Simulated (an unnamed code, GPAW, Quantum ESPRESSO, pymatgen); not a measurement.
# HfRu: is the PBEsol cell converged?, part 2 of 2

A determination of HfRu (Moscow university chemistry bulletin 27 96 1972; from the Crystallography Open Database) has the symmetry Pm-3m by its coordinates and, in the standard setting, a = 3.2330 Å; the temperature isn't stated. Of 1 other database entry left by a screen for date, conditions and known doubts (one for each paper, copies merged, outliers from papers on other subjects dropped), 1 agrees within 0.3 % on the edges; its volume differs by -0.7 %. The calculations give a static lattice, without the thermal and zero-point expansion that the measured cell holds, so a cell somewhat smaller than measured can be the better one. Before PBEsol is judged against this, how far do numerical settings and the program move its result?

Plane-wave DFT relaxations.

So far. Step 6 (PBEsol, smearing 0.01 eV): PBEsol, smearing 0.01 eV: volume error -2.4 %, against -2.3 % for PBEsol; the edges move by 0.02 % at most. Step 7 (PBEsol (QE, PseudoDojo)): PBEsol (QE, PseudoDojo): volume error -2.3 %, against -2.3 % for PBEsol; the edges move by 0.01 % at most.

## (8) PBEsol (QE, GBRV)

Level of this step: DFT, PBEsol, plane waves, GBRV 1.5 ultrasoft potentials, scalar-relativistic, no spin, cell and ions relaxed at zero pressure, no thermal or zero-point expansion (Quantum ESPRESSO).

PBEsol is run once more in Quantum ESPRESSO, as an independent check.

pw.in

```
&control
  calculation = 'vc-relax'
  pseudo_dir = './'
  outdir = './tmp'
  disk_io = 'none'
  tstress = .true.
  tprnfor = .true.
  forc_conv_thr = 3.89e-04
  etot_conv_thr = 1.0e-4
  nstep = 60
/
&system
  ibrav = 0
  nat = 2
  ntyp = 2
  ecutwfc = 40
  ecutrho = 240
  occupations = 'smearing'
  smearing = 'fd'
  degauss = 0.00367
/
&electrons
  conv_thr = 1.0e-08
  mixing_beta = 0.4
  electron_maxstep = 120
/
&ions
/
&cell
  press_conv_thr = 0.3
/
ATOMIC_SPECIES
  Hf 178.490 hf_pbesol_v1.uspp.F.UPF
  Ru 101.070 ru_pbesol_v1.2.uspp.F.UPF
CELL_PARAMETERS angstrom
  3.23300000 0.00000000 0.00000000
  0.00000000 3.23300000 0.00000000
  0.00000000 0.00000000 3.23300000
ATOMIC_POSITIONS crystal
  Hf 0.00000000 0.00000000 0.00000000
  Ru 0.50000000 0.50000000 0.50000000
K_POINTS automatic
  10 10 10 0 0 0
```

The run is started by

```console
> OMP_NUM_THREADS=1 mpirun -n 4 pw.x -nk 4 -in pw.in > pw.x.log
```

Numbers of over 12 decimals in the logs are rounded to 6 here.

Output:

```text
     [... banner and references ...]
[banner, memory and clock lines left out]
Program PWSCF v.7.5 starts

          URL

     Message from routine setup:
     using ibrav=0 with symmetry is DISCOURAGED, use correct ibrav instead

     G-vector sticks info

     bravais-lattice index     =            0
     lattice parameter (alat)  =       6.1095  a.u.
     unit-cell volume          =     228.0414 (a.u.)^3
     number of atoms/cell      =            2
[...]
Computing stress (Cartesian axis) and pressure

     negative rho (up, down):  1.847E-01 0.000E+00
          total   stress  (Ry/bohr**3)                   (kbar)     P=       -0.59
[...]
0.00000000  -0.00000403   0.00000000            0.00       -0.59        0.00
   0.00000000   0.00000000  -0.00000403            0.00        0.00       -0.59

     Message from routine punch:
     Nothing written, as per user request (disk_io='none')

     [... timings left out ...]
[key lines of the parts left out:]
!    total energy              =    -352.89547536 Ry
the Fermi energy is    19.9397 ev
convergence has been achieved in  16 iterations
```

Hardware: 4 MPI ranks of Arm Neoverse N1, shared host.

Conventional cell: a = 3.2035 Å (-0.91 %); volume 16.438 Å³ an atom.

PBEsol (QE, GBRV): volume error -2.7 %, against -2.3 % for PBEsol; the edges move by 0.13 % at most.

## (9) PBEsol, force threshold 0.5 eV/Å, fixed cell

The next run changes the settings shown in the input.

input.yaml

```yaml
crystal:
  lattice:
    - [3.233, 0.0, 0.0]
    - [0.0, 3.233, 0.0]
    - [0.0, 0.0, 3.233]
  atoms:
    - { symbol: Hf, position: [0.0, 0.0, 0.0] }
    - { symbol: Ru, position: [0.5, 0.5, 0.5] }
kpoints:
  mp_grid: { grid: [10, 10, 10] }
scf:
  occupations: { method: fermi_dirac, width: 0.05 }
  max_iter: 80
hamiltonian:
  xc: pbesol
  pseudopotentials: { kind: paw }
relax:
  f_tol: 0.5
  max_steps: 30
output:
  forces: true
  stress: true
```

The run is started by

```console
> dft run input.yaml --threads 4 --pin off --max-ram 8192MiB --backend cpu --events-out ev --progress --plain --runs-dir out
```

Output:

```text
Warning: output.stress: scf.convergence.dr2_threshold = 1e-7 eV (the SCF's general default) is looser than the 2e-10 eV advised for a printed stress (1e-10 eV for each atom of the cell: 2). What an SCF threshold leaves in a stress goes as its square root, and in the free energy as the threshold itself, and one threshold admits the most on a small cell: [figures from the program's tests cut] Every solve of this run an [...]
[...]
Crystal: 2 atoms, lattice volume = 33.792 Å³
Basis set: ecut = 420 eV, 691 PW (Γ), exchange–correlation on 48×48×48 points (8 copies of the dense FFT grid, shifted against one another)
Bands: 26, of which v1, the nominal top of the filled ones, is band 21 counted from 1 (20 counted from 0)
Symmetry: 48 space group operations
[...]
k-points: 56 of 1000
[...]
SCF iter   1: F=—  HF=-21416.060958 eV  |F-HF|=—  |Δ(HF+E_count)|=         —  Δρ=1.71e-2  dr2=1.75e-1  ethr=1.77e-3  ⟨swp⟩=5.6  Hψ=5798  notcnv=0
[...]
SCF iter   8: F=-21416.039222 eV  HF=-21416.039222 eV  |F-HF|=2.63e-9  |Δ(HF+E_count)|=  9.60e-10  Δρ=2.92e-6  dr2=1.97e-9  ethr=2.38e-10  ⟨swp⟩=4.0  Hψ=5141  notcnv=0
SCF 1 converged in 8 iterations: F = -21416.039222 eV  dr2 = 1.97e-9
[...]
relax step   1: F+E_penalty+E_count = -21416.03922247 eV  Δ(F+E_penalty+E_count) = +0.000e0 eV  max|allowed force component| = 3.280e-29 eV/Å  Δτ_max = 0.0000 Å  (8 SCF iters, accepted)
SCF converged after 8 iterations
Free energy (F): -21416.039222 eV
[...]
Internal energy: -21416.034479 eV  (E = F + TS)
E sigma→0 (E₀):  -21416.036851 eV
Entropy (-TS):   -0.004744 eV (-2.372 meV/atom)
Fermi energy:    22.621780 eV
[...]
--- Stress (GPa, compression-positive) ---
       -4.773914      -0.000000       0.000000
       -0.000000      -4.773914       0.000000
        0.000000       0.000000      -4.773914
  P = ⅓ Tr σ = -4.7739 GPa (-47.739 kbar)
--- Relaxed structure (1 steps of the walk, 1 accepted, 0 SCFs on fresh bases) ---
  F+E_penalty+E_count = -21416.03922247 eV   max|allowed force component| = 3.280e-29 eV/Å
  atoms:
    - { symbol: Hf, position: [0.0, 0.0, 0.0] }
    - { symbol: Ru, position: [0.5, 0.5, 0.5] }
```

The job ended after 1.6 s (4 threads; peak memory 0.36 GiB; 5.2 s of CPU time).

The run finished. A setting was moved off its sound value on purpose, so it serves as a test and not as the result.

The fault put into the input: cell never relaxed and force threshold far too loose (f_tol = 0.5).

Without the cell block the lattice stays as typed, so agreement with the measurement means nothing. The cure is to free the cell and tighten the force threshold.

## (10) Side by side

```tsv
run	Δa (%)	ΔV (%)	wall time
PBEsol	-0.78	-2.3	7.2 s
PBEsol, k-mesh 5×5×5	-0.85	-2.5	2.9 s
PBEsol, cutoff 600 eV	-0.78	-2.3	9.8 s
PBEsol, k-mesh 13×13×13	-0.76	-2.3	8.8 s
PBEsol, smearing 0.01 eV	-0.80	-2.4	6.4 s
PBEsol (QE, PseudoDojo)	-0.77	-2.3	-
PBEsol (QE, GBRV)	-0.91	-2.7	-
```

The unnamed code times are on 4 threads of Arm Neoverse N1, shared host.

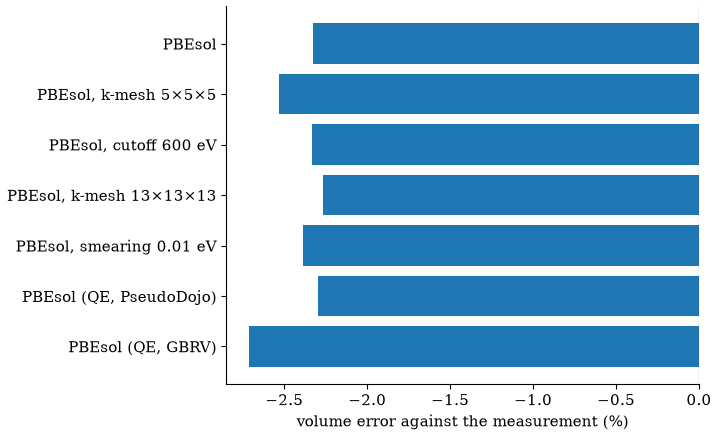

Volume error of each run; bars to the left are cells smaller than measured.

## (11) Results

```json
{
  "measured volume": "16.896 Å³ an atom",
  "PBEsol, base settings": "16.503 Å³ an atom (-2.3 %)",
  "range over the runs of the table": "-2.7 to -2.3 %"
}
```

Among the runs of the table, settings and programs move the PBEsol volume by 0.4 points at most (PBEsol (QE, GBRV)) and single edges by 0.13 %, against a volume error of -2.3 % in the base run. A denser mesh and a higher cutoff move no edge by more than 0.03 %. Across programs and their potentials the volume differs by 0.0 points (PBEsol (QE, PseudoDojo)) and -0.4 points (PBEsol (QE, GBRV)); their own cutoffs and meshes weren't tested, so this compares set-ups and not programs. Thermal and zero-point motion add to the measured volume, from a few tenths of a percent in stiff or open networks to a few percent in soft salts, soft metals and crystals of the lightest elements. A static lattice lacks it, so the fair target lies below the measured volume, by an amount that wasn't calculated. The other entries differ from the reference by up to 0.7 % in volume. A run of the series with spin-orbit coupling shifts the PBEsol volume by -0.1 points. The series held 19 more runs that this account leaves out, of which 5 used unsound settings on purpose. Their results may lie outside the ranges given here.

[Logs are printed without paths, hosts, clocks, repeated set-up lines and the standing remarks that a program may print on its own settings, such as how far it seeks lower states.]

[Hosts, paths, dates, database ids (printed as entryN), source tags and the programs' standing remarks are cut or masked in the printed files.]

[Quantum ESPRESSO's closing line is left out.]
